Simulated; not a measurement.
# CH2GeNO radical: single points with varied inputs

How do the results and run time of CH2GeNO radical respond when the settings are drawn wide?

Method: the settings change from run to run; program: unnamed code, Gaussian basis.

## Step 1: The molecule

The structure was relaxed beforehand with PBE0-D4 in a triple-zeta def2 set.

SMILES `O=C=[N][GeH2]`, 6 atoms, charge 0, spin multiplicity 2.

Atoms are counted from 1 here; the program's logs count them from 0.

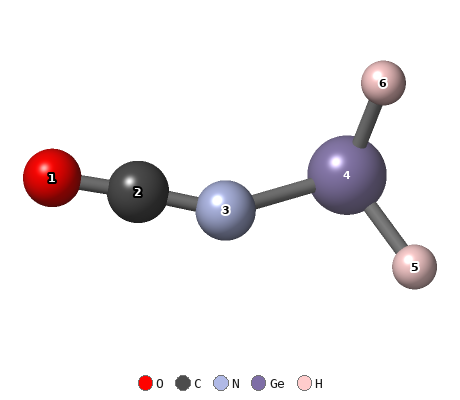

The geometry (oxygen red, carbon dark grey, nitrogen light blue, germanium purple, hydrogen pink); atoms are numbered from 1 in the order of the file.

Geometry (Å):

```tsv
atom	x (Å)	y (Å)	z (Å)
O1	1.3571	-2.0727	1.3150
C2	0.8953	-1.2388	0.6433
N3	0.4801	-0.3802	-0.0843
Ge4	-0.9691	0.6575	-0.5060
H5	-0.7050	1.1613	-1.9393
H6	-1.0163	1.8087	0.5252
```

## Step 2: PBE0-DH/cc-pVDZ

The input, in.yaml:

```yaml
crystal:
  periodic: [false, false, false]
  atoms:
    - {symbol: O, position_ang: [1.357122, -2.072673, 1.314988]}
    - {symbol: C, position_ang: [0.895311, -1.238797, 0.643282]}
    - {symbol: N, position_ang: [0.480127, -0.380200, -0.084302]}
    - {symbol: Ge, position_ang: [-0.969132, 0.657503, -0.505953]}
    - {symbol: H, position_ang: [-0.705024, 1.161326, -1.939308]}
    - {symbol: H, position_ang: [-1.016304, 1.808742, 0.525193]}
basis:
  gaussian: {orbitals: cc-pVDZ}
magnetization: {spin_polarized: true, initial_magnetization: 1}
hamiltonian: {xc: {name: PBE0-DH}}
output: {forces: true}
```

Command:

```bash
$ dft run in.yaml --threads 4 --pin off --events-out ev --progress --plain --max-ram 10444MiB
```

The program printed (excerpt; [...] marks lines left out):

```text
Functional definition: PBE0-DH
  name "PBE0-DH"
  cite "Brémond & Adamo, J. Chem. Phys. 135, 024106 (2011) doi:10.1063/1.3604569"
  cite "Perdew, Burke & Ernzerhof, Phys. Rev. Lett. 77, 3865 (1996) doi:10.1103/PhysRevLett.77.3865"
[...]
811 factors; integrals over basis functions are off by at most 9.6e-4 eV
[...]
mean field -61104.97615970 eV, -2245.5664554284 hartree, gradient 4.8e-6 eV, S^2 0.752658; 0 other end points of the search recorded, 0 dependent functions left out
12 core orbitals not correlated: weight in the atoms' cores, before any rotation towards them, 1.000 or more for the frozen orbitals, at most 0.000 for the correlated occupied ones
reference -61104.97617477 eV, -2245.5664559825 hartree; 16, 15 occupied and 51, 52 virtual orbitals, 811 factors
second order -19.28228149 eV of doubles, -0.00000000 eV of singles
[...]
Total energy: -61107.38645996 eV, -2245.6550323293 hartree
Atom 0 at     1.357122    -2.072673     1.314988 Å, force     0.160641    -0.243649     0.189217 eV/Å
Atom 1 at     0.895311    -1.238797     0.643282 Å, force     0.054531    -0.262128     0.243275 eV/Å
Atom 2 at     0.480127    -0.380200    -0.084302 Å, force    -0.152951     0.439800    -0.414130 eV/Å
Atom 3 at    -0.969132     0.657503    -0.505953 Å, force    -0.012219     0.133938    -0.028368 eV/Å
Atom 4 at    -0.705024     1.161326    -1.939308 Å, force    -0.030831    -0.019101     0.070772 eV/Å
Atom 5 at    -1.016304     1.808742     0.525193 Å, force    -0.019170    -0.048860    -0.060767 eV/Å
Dipole moment:    -0.378998     0.329962    -0.173827 e Å
```

It took 4.1 s on 4 threads of Arm Neoverse V1, shared host.

Largest force 0.623 eV/Å, dipole 2.55 D, ⟨S²⟩ 0.753.

## Step 3: revPBE0/aug-cc-pVDZ

Set apart from the defaults: charge -1, multiplicity 1, atoms shaken by 0.15 Å, density fitting with cc-pVTZ-jkfit, a grid of angular degree 47.

The input, in.yaml:

```yaml
crystal:
  periodic: [false, false, false]
  atoms:
    - {symbol: O, position_ang: [1.293427, -1.872307, 1.432359]}
    - {symbol: C, position_ang: [0.938030, -1.231535, 0.845516]}
    - {symbol: N, position_ang: [0.678695, -0.547212, -0.145141]}
    - {symbol: Ge, position_ang: [-1.130830, 0.575520, -0.508872]}
    - {symbol: H, position_ang: [-0.827538, 1.218654, -1.819652]}
    - {symbol: H, position_ang: [-0.942935, 1.920803, 0.430890]}
basis:
  gaussian: {orbitals: aug-cc-pVDZ, fitting: {mean_field: cc-pVTZ-jkfit}, final_grid: {core_spheres: 20, valence_spheres: 16, degree: 47}}
total_charge: -1
hamiltonian: {xc: {name: revPBE0}}
```

The command is unchanged.

The program printed:

```text
Functional definition: revPBE0
  name "revPBE0"
  cite "Zhang & Yang, Phys. Rev. Lett. 80, 890 (1998) doi:10.1103/PhysRevLett.80.890"
  cite "Adamo & Barone, J. Chem. Phys. 110, 6158 (1999) doi:10.1063/1.478522"
  cite "Perdew, Burke & Ernzerhof, Phys. Rev. Lett. 77, 3865 (1996) doi:10.1103/PhysRevLett.77.3865"
  parameter a = 0.25
  parameter kappa = 1.245
  parameter beta = 0.06672455060314922
  exchange = (1 - a)*pbe_x(kappa = kappa, mu = beta*pi^2/3) + a*exact_x
  correlation = pbe_c(beta = beta)
504 factors; integrals over basis functions are off by at most 3.0e-1 eV
mean field evaluation 1: about -61111.2807 eV, gradient 3.5e1 eV
mean field evaluation 2: about -61107.2676 eV, gradient 5.5e1 eV
mean field evaluation 4: about -61113.8974 eV, gradient 3.3e0 eV
mean field evaluation 8: about -61113.9167 eV, gradient 2.2e-2 eV
mean field -61113.91675022 eV, -2245.8950160702 hartree, gradient 3.4e-5 eV, S^2 0.000000; 0 other end points of the search recorded, 0 dependent functions left out
reference -61113.91680686 eV, -2245.8950181513 hartree; 28, 28 occupied and 95, 95 virtual orbitals, 504 factors
Total energy: -61113.91680686 eV, -2245.8950181513 hartree
```

Wall time 1.6 s (4 threads of Arm Neoverse V1, shared host).

## Step 4: PBEsol/x2c-TZVPPall

This run has multiplicity 4, density fitting with def2-universal-jkfit, a point charge of 0.50 e beside it, D3(BJ) dispersion.

The input, in.yaml:

```yaml
crystal:
  periodic: [false, false, false]
  atoms:
    - {symbol: O, position_ang: [1.357122, -2.072673, 1.314988]}
    - {symbol: C, position_ang: [0.895311, -1.238797, 0.643282]}
    - {symbol: N, position_ang: [0.480127, -0.380200, -0.084302]}
    - {symbol: Ge, position_ang: [-0.969132, 0.657503, -0.505953]}
    - {symbol: H, position_ang: [-0.705024, 1.161326, -1.939308]}
    - {symbol: H, position_ang: [-1.016304, 1.808742, 0.525193]}
basis:
  gaussian: {orbitals: x2c-TZVPPall, fitting: {mean_field: def2-universal-jkfit}, point_charges: [{charge: 0.50, position_ang: [4.175, -0.333, -0.106]}]}
magnetization: {spin_polarized: true, initial_magnetization: 3}
hamiltonian: {xc: {name: PBEsol}, dispersion: d3bj}
```

Launched as before.

The program printed:

```text
Functional definition: PBEsol
  name "PBEsol"
  cite "Perdew et al., Phys. Rev. Lett. 100, 136406 (2008) doi:10.1103/PhysRevLett.100.136406"
  cite "Perdew, Burke & Ernzerhof, Phys. Rev. Lett. 77, 3865 (1996) doi:10.1103/PhysRevLett.77.3865"
  parent pbesol
  exchange = pbesol_x
  correlation = pbesol_c
531 factors; integrals over basis functions are off by at most 1.1e0 eV
mean field evaluation 1: about -61623.0076 eV, gradient 6.5e1 eV
mean field evaluation 2: about -61186.2005 eV, gradient 2.5e2 eV
mean field evaluation 4: about -61613.9100 eV, gradient 8.0e1 eV
mean field evaluation 8: about -61643.7098 eV, gradient 4.9e-1 eV
mean field evaluation 16: about -61642.4733 eV, gradient 7.7e0 eV
mean field evaluation 32: about -61642.5268 eV, gradient 2.0e0 eV
mean field -61643.71183367 eV, -2265.3646262787 hartree, gradient 2.6e-5 eV, S^2 3.753656; 6 other end points of the search recorded, 0 dependent functions left out
reference -61643.71187218 eV, -2265.3646276941 hartree; 29, 26 occupied and 140, 143 virtual orbitals, 531 factors
Total energy: -61643.75576824 eV, -2265.3662408446 hartree
Relativity: scalar
```

Wall time 5.5 s (4 threads of Arm Neoverse V1, shared host).

⟨S²⟩ 3.754.

## Step 5: B97/def2-TZVP

Options: charge +1, multiplicity 1, unrestricted orbitals.

in.yaml, as its differences from that of step 4:

```diff
@@ -10,4 +10,6 @@
 basis:
-  gaussian: {orbitals: x2c-TZVPPall, fitting: {mean_field: def2-universal-jkfit}, point_charges: [{charge: 0.50, position_ang: [4.175, -0.333, -0.106]}]}
-magnetization: {spin_polarized: true, initial_magnetization: 3}
-hamiltonian: {xc: {name: PBEsol}, dispersion: d3bj}
+  gaussian: {orbitals: def2-TZVP}
+total_charge: 1
+magnetization: {spin_polarized: true, initial_magnetization: 0}
+hamiltonian: {xc: {name: B97}}
+output: {forces: true}
```

The command is unchanged.

The program printed (excerpt; [...] marks lines left out):

```text
Functional definition: B97
  name "B97"
  cite "Becke, J. Chem. Phys. 107, 8554 (1997) doi:10.1063/1.475007"
[...]
      + integral(e_c_pw_opposite_spin*poly(b97_u_opposite, cos0, cos1, cos2))
963 factors; their error is unknown
[...]
mean field -61113.05265251 eV, -2245.8632610647 hartree, gradient 4.4e-5 eV, S^2 0.000000; 1 other end points of the search recorded, 0 dependent functions left out
[...]
reference -61113.05267337 eV, -2245.8632618315 hartree; 27, 27 occupied and 126, 126 virtual orbitals, 963 factors
Total energy: -61113.05267337 eV, -2245.8632618315 hartree
Atom 0 at     1.357122    -2.072673     1.314988 Å, force    -0.581974     1.119689    -0.907079 eV/Å
Atom 1 at     0.895311    -1.238797     0.643282 Å, force     1.467679    -2.931832     2.449237 eV/Å
Atom 2 at     0.480127    -0.380200    -0.084302 Å, force    -2.529056     2.143715    -1.811500 eV/Å
Atom 3 at    -0.969132     0.657503    -0.505953 Å, force     3.203239     0.733751     0.184019 eV/Å
Atom 4 at    -0.705024     1.161326    -1.939308 Å, force    -0.728864    -0.608068    -0.252513 eV/Å
Atom 5 at    -1.016304     1.808742     0.525193 Å, force    -0.831023    -0.457255     0.337836 eV/Å
Dipole moment:    -0.672530     0.488260    -0.277206 e Å
```

Wall time 6.5 s (4 threads of Arm Neoverse V1, shared host); peak memory 0.5 GiB.

Largest force 4.092 eV/Å, ⟨S²⟩ 0.000.

## Step 6: PBE0-DH/cc-pVDZ

This run has a point charge of 0.50 e beside it.

in.yaml, as its differences from that of step 5:

```diff
@@ -10,6 +10,5 @@
 basis:
-  gaussian: {orbitals: def2-TZVP}
-total_charge: 1
-magnetization: {spin_polarized: true, initial_magnetization: 0}
-hamiltonian: {xc: {name: B97}}
+  gaussian: {orbitals: cc-pVDZ, point_charges: [{charge: 0.50, position_ang: [3.939, 0.062, -0.372]}]}
+magnetization: {spin_polarized: true, initial_magnetization: 1}
+hamiltonian: {xc: {name: PBE0-DH}}
 output: {forces: true}
```

Same command.

The program printed (excerpt; [...] marks lines left out):

```text
Functional definition: PBE0-DH
  name "PBE0-DH"
  cite "Brémond & Adamo, J. Chem. Phys. 135, 024106 (2011) doi:10.1063/1.3604569"
  cite "Perdew, Burke & Ernzerhof, Phys. Rev. Lett. 77, 3865 (1996) doi:10.1103/PhysRevLett.77.3865"
[...]
811 factors; integrals over basis functions are off by at most 9.6e-4 eV
[...]
mean field -61105.07975657 eV, -2245.5702625433 hartree, gradient 5.0e-6 eV, S^2 0.752661; 0 other end points of the search recorded, 0 dependent functions left out
12 core orbitals not correlated: weight in the atoms' cores, before any rotation towards them, 1.000 or more for the frozen orbitals, at most 0.000 for the correlated occupied ones
reference -61105.07977164 eV, -2245.5702630972 hartree; 16, 15 occupied and 51, 52 virtual orbitals, 811 factors
second order -19.26648859 eV of doubles, -0.00000000 eV of singles
[...]
Total energy: -61107.48808272 eV, -2245.6587668968 hartree
Atom 0 at     1.357122    -2.072673     1.314988 Å, force     0.297818    -0.247598     0.194135 eV/Å
Atom 1 at     0.895311    -1.238797     0.643282 Å, force    -0.184027    -0.289929     0.253944 eV/Å
Atom 2 at     0.480127    -0.380200    -0.084302 Å, force     0.284999     0.355094    -0.367269 eV/Å
Atom 3 at    -0.969132     0.657503    -0.505953 Å, force    -0.367265     0.342274    -0.111105 eV/Å
Atom 4 at    -0.705024     1.161326    -1.939308 Å, force     0.001425    -0.046657     0.085902 eV/Å
Atom 5 at    -1.016304     1.808742     0.525193 Å, force     0.012527    -0.091238    -0.063207 eV/Å
Dipole moment:    -0.504565     0.357739    -0.177351 e Å
```

It took 4.1 s on 4 threads of Arm Neoverse V1, shared host.

Largest force 0.585 eV/Å, dipole 3.09 D, ⟨S²⟩ 0.753.

(Part 1 of 2 ends here.)
